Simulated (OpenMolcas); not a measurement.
**Run report: Ni⁴⁺, multiconfigurational calculation**

System: Ni⁴⁺, among 6 point charges of −2.2 e at 1.67 Å, trigonal prism (D3h), axial distortion 0.86, whose field is part of the energies.
Method: state-averaged SS-CASPT2, IPEA shift 0.25, imaginary shift 0.1 hartree, closed shells 3s 3p correlated, active space 6 electrons in the shell 3d, basis ANO-RCC-VDZP, DKH2 scalar Hamiltonian, spin-orbit coupling by RASSI with atomic mean-field integrals (OpenMolcas).

**The input**
```
&GATEWAY
Coord
1

Ni 0.0 0.0 0.0
Basis=ANO-RCC-VDZP
Group=NoSym
NoMove
AngMom=0.0 0.0 0.0
AMFI
XField
6 Angstrom 0
1.122335 0.000000 1.236635 -2.200000
-0.561167 0.971970 1.236635 -2.200000
-0.561167 -0.971970 1.236635 -2.200000
1.122335 0.000000 -1.236635 -2.200000
-0.561167 0.971970 -1.236635 -2.200000
-0.561167 -0.971970 -1.236635 -2.200000
&SEWARD
&RASSCF
FileOrb=start.orb
Symmetry=1
Spin=5
nActEl=6 0 0
Inactive=9
Ras2=5
CIRoot=5 5 1
SDav=5
CIMx=300
Iter=120 100
PrWF=0.3
OrbListing=Nothing
MaxOrb=0
>>> COPY $Project.JobIph JOB001
&RASSCF
FileOrb=start.orb
Symmetry=1
Spin=3
nActEl=6 0 0
Inactive=9
Ras2=5
CIRoot=45 45 1
SDav=45
CIMx=300
Iter=120 100
PrWF=0.3
OrbListing=Nothing
MaxOrb=0
>>> COPY $Project.JobIph JOB002
&RASSCF
FileOrb=start.orb
Symmetry=1
Spin=1
nActEl=6 0 0
Inactive=9
Ras2=5
CIRoot=50 50 1
SDav=50
CIMx=300
Iter=120 100
PrWF=0.3
OrbListing=Nothing
MaxOrb=0
>>> COPY $Project.JobIph JOB003
&RASSI
NrOfJobIphs=3 5 45 50
1 2 3 4 5
1 2 3 4 5 6 7 8 9 10 11 12 13 14 15 16 17 18 19 20 21 22 23 24 25 26 27
28 29 30 31 32 33 34 35 36 37 38 39 40 41 42 43 44 45
1 2 3 4 5 6 7 8 9 10 11 12 13 14 15 16 17 18 19 20 21 22 23 24 25 26 27
28 29 30 31 32 33 34 35 36 37 38 39 40 41 42 43 44 45 46 47 48 49 50
IphNames
JOB001
JOB002
JOB003
EJob
SpinOrbit
DIPRint=1.0
SOCoupling=1000.0
Subsets=2
Property=9
'ANGMOM' 1 'ANGMOM' 2 'ANGMOM' 3 'MLTPL  1' 1 'MLTPL  1' 2 'MLTPL  1' 3
'AMFI' 1 'AMFI' 2 'AMFI' 3
SOProperty=3
'ANGMOM' 1 'ANGMOM' 2 'ANGMOM' 3
>>> COPY JOB001 $Project.JobIph
&CASPT2
Multistate=5 1 2 3 4 5
NoMult
Frozen=5
IPEA=0.25
Imaginary=0.1
MaxIter=60
WThr=0.0 0.3 0.05
PrWF=0.5
NoMix
>>> COPY JOB002 $Project.JobIph
&CASPT2
Multistate=45 1 2 3 4 5 6 7 8 9 10 11 12 13 14 15 16 17 18 19 20 21 22
23 24 25 26 27 28 29 30 31 32 33 34 35 36 37 38 39 40 41 42 43 44 45
NoMult
Frozen=5
IPEA=0.25
Imaginary=0.1
MaxIter=60
WThr=0.0 0.3 0.05
PrWF=0.5
NoMix
>>> COPY JOB003 $Project.JobIph
&CASPT2
Multistate=50 1 2 3 4 5 6 7 8 9 10 11 12 13 14 15 16 17 18 19 20 21 22
23 24 25 26 27 28 29 30 31 32 33 34 35 36 37 38 39 40 41 42 43 44 45 46
47 48 49 50
NoMult
Frozen=5
IPEA=0.25
Imaginary=0.1
MaxIter=60
WThr=0.0 0.3 0.05
PrWF=0.5
NoMix
```

The file start.orb holds starting orbitals from an earlier step. A driver script formed the levels outside the program, from RASSI's spin-orbit matrix and the CASPT2 energies (for multi-state variants, the effective Hamiltonian), averaged over the components of each term or state. The log and the time are those of the CASPT2 step.

Launched with:
```bash
OMP_NUM_THREADS=1 MOLCAS_MEM=1689 MOLCAS_PROJECT=a pymolcas a.inp > a.log  # once for each step of the input, in one work folder
```

**Log (extracts)**
```
--- CASPT2 ---
Orbital specifications:
      -----------------------

      Symmetry species                           1
                                                 a
      Frozen orbitals                            5
      Inactive orbitals                          4
      Active orbitals                            5
      Secondary orbitals                        20
      Deleted orbitals                           0
      Number of basis functions                 34
Type of calculation                        SS-CASPT2
      Fock operator                              state-specific
      IPEA shift                                 0.25
      Real shift                                 0.00
      Imaginary shift                            0.10
      The input orbitals will be transformed to quasi-canonical
Reference energy:       -1531.7892945027
      E2 (Non-variational):      -0.3015443998
      Shift correction:          -0.0000757683
      E2 (Variational):          -0.3016201682
      Total energy:           -1532.0909146709
      Residual norm:              0.0000001175
      Reference weight:           0.96299
      Contributions to the CASPT2 correlation energy
      Active & Virtual Only:         -0.0886086052
      One Inactive Excited:          -0.1491483991
      Two Inactive Excited:          -0.0637873954
Reference energy:       -1531.7892945017
      E2 (Non-variational):      -0.3020408216
      Shift correction:          -0.0000721779
      E2 (Variational):          -0.3021129995
      Total energy:           -1532.0914075012
      Residual norm:              0.0000007801
      Reference weight:           0.96286
      Contributions to the CASPT2 correlation energy
      Active & Virtual Only:         -0.0887124257
      One Inactive Excited:          -0.1493884965
      Two Inactive Excited:          -0.0639398994
::    CASPT2 Root  1     Total energy:  -1532.09091467
::    CASPT2 Root  2     Total energy:  -1532.09140750
::    CASPT2 Root  3     Total energy:  -1532.02850812
::    CASPT2 Root  4     Total energy:  -1532.02042551
::    CASPT2 Root  5     Total energy:  -1532.02042547
--- CASPT2 ---
Orbital specifications:
      -----------------------

      Symmetry species                           1
                                                 a
      Frozen orbitals                            5
      Inactive orbitals                          4
      Active orbitals                            5
      Secondary orbitals                        20
      Deleted orbitals                           0
      Number of basis functions                 34
Type of calculation                        SS-CASPT2
      Fock operator                              state-specific
      IPEA shift                                 0.25
      Real shift                                 0.00
      Imaginary shift                            0.10
      The input orbitals will be transformed to quasi-canonical
Reference energy:       -1531.6509447362
      E2 (Non-variational):      -0.3117882286
      Shift correction:          -0.0001173419
      E2 (Variational):          -0.3119055705
      Total energy:           -1531.9628503066
      Residual norm:              0.0000003048
      Reference weight:           0.96103
      Contributions to the CASPT2 correlation energy
      Active & Virtual Only:         -0.0922539048
      One Inactive Excited:          -0.1536239508
      Two Inactive Excited:          -0.0659103730
Reference energy:       -1531.6509447300
      E2 (Non-variational):      -0.3117883852
      Shift correction:          -0.0001173276
      E2 (Variational):          -0.3119057127
      Total energy:           -1531.9628504428
      Residual norm:              0.0000003049
      Reference weight:           0.96103
      Contributions to the CASPT2 correlation energy
      Active & Virtual Only:         -0.0922540168
      One Inactive Excited:          -0.1536239989
      Two Inactive Excited:          -0.0659103695
::    CASPT2 Root  1     Total energy:  -1531.96285031
::    CASPT2 Root  2     Total energy:  -1531.96285044
::    CASPT2 Root  3     Total energy:  -1531.95488951
::    CASPT2 Root  4     Total energy:  -1531.95488106
::    CASPT2 Root  5     Total energy:  -1531.95000594
::    CASPT2 Root  6     Total energy:  -1531.95011970
::    CASPT2 Root  7     Total energy:  -1531.95172988
::    CASPT2 Root  8     Total energy:  -1531.94705918
::    CASPT2 Root  9     Total energy:  -1531.94704051
::    CASPT2 Root 10     Total energy:  -1531.93579521
::    CASPT2 Root 11     Total energy:  -1531.93577051
::    CASPT2 Root 12     Total energy:  -1531.92467771
::    CASPT2 Root 13     Total energy:  -1531.92467798
::    CASPT2 Root 14     Total energy:  -1531.93776527
::    CASPT2 Root 15     Total energy:  -1531.92558477
::    CASPT2 Root 16     Total energy:  -1531.92555501
::    CASPT2 Root 17     Total energy:  -1531.92701125
::    CASPT2 Root 18     Total energy:  -1531.92701154
::    CASPT2 Root 19     Total energy:  -1531.91607037
::    CASPT2 Root 20     Total energy:  -1531.89856452
::    CASPT2 Root 21     Total energy:  -1531.89856261
::    CASPT2 Root 22     Total energy:  -1531.89726909
::    CASPT2 Root 23     Total energy:  -1531.89725171
::    CASPT2 Root 24     Total energy:  -1531.88693308
::    CASPT2 Root 25     Total energy:  -1531.88663794
::    CASPT2 Root 26     Total energy:  -1531.88667575
::    CASPT2 Root 27     Total energy:  -1531.88843465
::    CASPT2 Root 28     Total energy:  -1531.88843500
::    CASPT2 Root 29     Total energy:  -1531.87067864
::    CASPT2 Root 30     Total energy:  -1531.87066224
--- CASPT2 ---
Orbital specifications:
      -----------------------

      Symmetry species                           1
                                                 a
      Frozen orbitals                            5
      Inactive orbitals                          4
      Active orbitals                            5
      Secondary orbitals                        20
      Deleted orbitals                           0
      Number of basis functions                 34
Type of calculation                        SS-CASPT2
      Fock operator                              state-specific
      IPEA shift                                 0.25
      Real shift                                 0.00
      Imaginary shift                            0.10
      The input orbitals will be transformed to quasi-canonical
Reference energy:       -1531.6026802963
      E2 (Non-variational):      -0.3086143704
      Shift correction:           0.0000271734
      E2 (Variational):          -0.3085871970
      Total energy:           -1531.9112674932
      Residual norm:              0.0000009446
      Reference weight:           0.96118
      Contributions to the CASPT2 correlation energy
      Active & Virtual Only:         -0.0904437699
      One Inactive Excited:          -0.1600788733
      Two Inactive Excited:          -0.0580917272
Reference energy:       -1531.5952200740
      E2 (Non-variational):      -0.3081945226
      Shift correction:          -0.0000531922
      E2 (Variational):          -0.3082477148
      Total energy:           -1531.9034677888
      Residual norm:              0.0000007409
      Reference weight:           0.96149
      Contributions to the CASPT2 correlation energy
      Active & Virtual Only:         -0.0890141100
      One Inactive Excited:          -0.1631789616
      Two Inactive Excited:          -0.0560014510
::    CASPT2 Root  1     Total energy:  -1531.91126749
::    CASPT2 Root  2     Total energy:  -1531.90346779
::    CASPT2 Root  3     Total energy:  -1531.90346841
::    CASPT2 Root  4     Total energy:  -1531.88853494
::    CASPT2 Root  5     Total energy:  -1531.88848649
::    CASPT2 Root  6     Total energy:  -1531.89238784
::    CASPT2 Root  7     Total energy:  -1531.89237903
::    CASPT2 Root  8     Total energy:  -1531.88437025
::    CASPT2 Root  9     Total energy:  -1531.88432313
::    CASPT2 Root 10     Total energy:  -1531.89260113
::    CASPT2 Root 11     Total energy:  -1531.86891883
::    CASPT2 Root 12     Total energy:  -1531.86893707
::    CASPT2 Root 13     Total energy:  -1531.85266155
::    CASPT2 Root 14     Total energy:  -1531.85263573
::    CASPT2 Root 15     Total energy:  -1531.85736601
::    CASPT2 Root 16     Total energy:  -1531.85736675
::    CASPT2 Root 17     Total energy:  -1531.83616689
::    CASPT2 Root 18     Total energy:  -1531.83602214
::    CASPT2 Root 19     Total energy:  -1531.83148148
::    CASPT2 Root 20     Total energy:  -1531.83148153
::    CASPT2 Root 21     Total energy:  -1531.82104413
::    CASPT2 Root 22     Total energy:  -1531.82095444
::    CASPT2 Root 23     Total energy:  -1531.82323512
::    CASPT2 Root 24     Total energy:  -1531.82962528
::    CASPT2 Root 25     Total energy:  -1531.82962455
::    CASPT2 Root 26     Total energy:  -1531.82936437
::    CASPT2 Root 27     Total energy:  -1531.82935068
::    CASPT2 Root 28     Total energy:  -1531.82081547
::    CASPT2 Root 29     Total energy:  -1531.81447599
::    CASPT2 Root 30     Total energy:  -1531.80524144
```

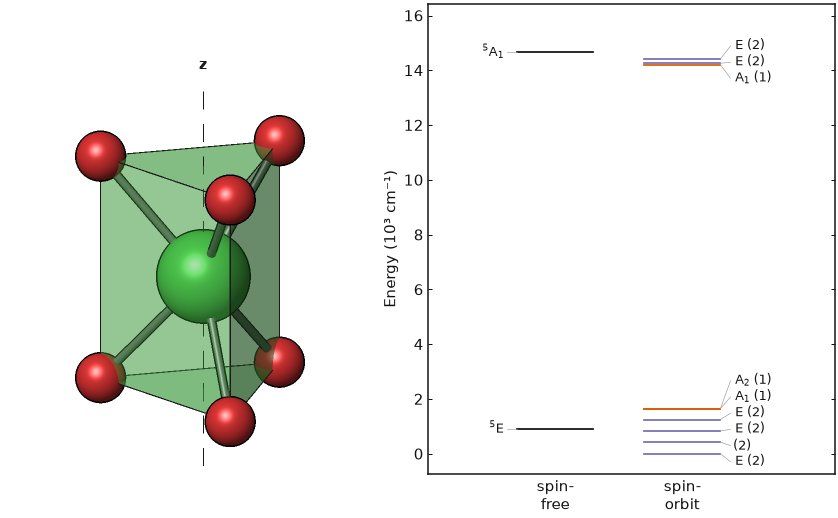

Figure 1. Ni⁴⁺ (3d⁶) among 6 point charges of −2.2 e at 1.67 Å, arranged as: trigonal prism (D3h), axial distortion 0.86, with its levels. Labels give the representation in O, Td, D4 or D3 as the site allows (double group for half-integer spin) where it could be assigned and, in brackets, the degeneracy; spin-free states, where drawn, share the zero of the spin-orbit levels. The ground level is E, doubly degenerate, 100 % from states of spin multiplicity 5. Its principal g values are 0.00, 0.00 and 12.00, easy-axis. The next level lies at 423 cm⁻¹. The lowest spin-free state is ⁵E, from the free-ion D term; of the same spin there follows at 13,800 cm⁻¹ (⁵A₁) above it.

**Results in brief**

- outcome: converged
- energy of the lowest spin-free term: −1532.09116 hartree
- energy of the lowest spin-orbit level: −1532.09536 hartree
- CASPT2 correlation energy: −0.3019 hartree
- largest spread among components of a term: 108.2 cm⁻¹
- lowest reference weight: 0.955
- hardware: 1 thread of Arm Neoverse V2, 24 GiB of memory available, shared host
- wall time: 6.9 s

**Notes**

The components of ⁵E, which symmetry makes degenerate, are split by 108 cm⁻¹ in CASPT2. This is an artefact; the levels of such states rest on averages and are uncertain by about as much. Limits: point charges lack covalency, field too small at true ligand charges; small active space favours high spin, ground spin may be wrong.
